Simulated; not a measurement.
# Migration path: Be_i in MgB₂C₂

A Be interstitial in MgB₂C₂ (Pnnm), in a supercell of 60 atoms. A path for a Be atom between two relaxed sites was found by the nudged elastic band method with five images, the highest of which climbs to the saddle (PBEsol). Points are images; the line only guides the eye.

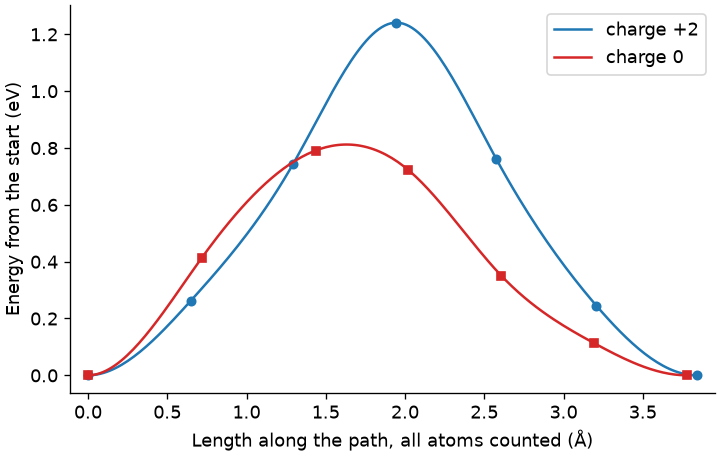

The hop is easiest in charge state 0 and hardest in +2. The barrier in charge state +2 is 1.24 eV, the same both ways to within 0.01 eV. At the highest image the moving Be atom is 1.85 Å from its nearest neighbour, a B atom, against 1.93 Å from a C atom at the start. The barrier in charge state 0 is 0.79 eV, the same both ways to within 0.01 eV. With an assumed attempt frequency of 10¹³ per second, that means about 150000 hops per second at 800 K in charge state +2. No image-charge correction is applied; it largely cancels along a path at fixed charge. Whether MgB₂C₂ takes this structure at room conditions isn't tested here.

Unless a measurement is named, the values are calculated.

Run times and hardware (nudged elastic band, PBEsol, Mg12BeB24C24, 61 atoms, k-mesh 1×1×1, cutoff 420 eV), all on 4 threads of Arm Neoverse N1, shared host:

| charge | wall time |
| --- | --- |
| +2 | 15 min |
| 0 | 23 min |
